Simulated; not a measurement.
# How the atoms sit in Re

Re, cubic, space group Fm3̄m (No. 225); a = 3.880 Å. The picture shows the structure after relaxing cell and atoms with PBEsol.

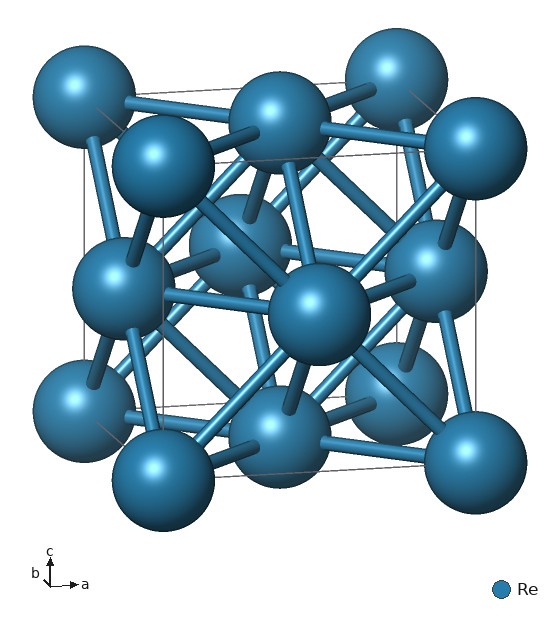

The frame is the conventional cell.

Around each Re lie twelve Re, at the corners of a regular cuboctahedron, 2.74 Å away.

With 4 formula units in a cell of 58.4 Å³ the density is 21.18 g/cm³. Re normally takes another structure (P6₃/mmc).

The underlying crystal structure is not the ambient form of Re, or its cell was measured under non-ambient conditions.

Run time: 3.2 s on 4 threads of Arm Neoverse V1, shared host (cell relaxation, PBEsol, Re, 1 atom, k-mesh 20×20×20, cutoff 420 eV).
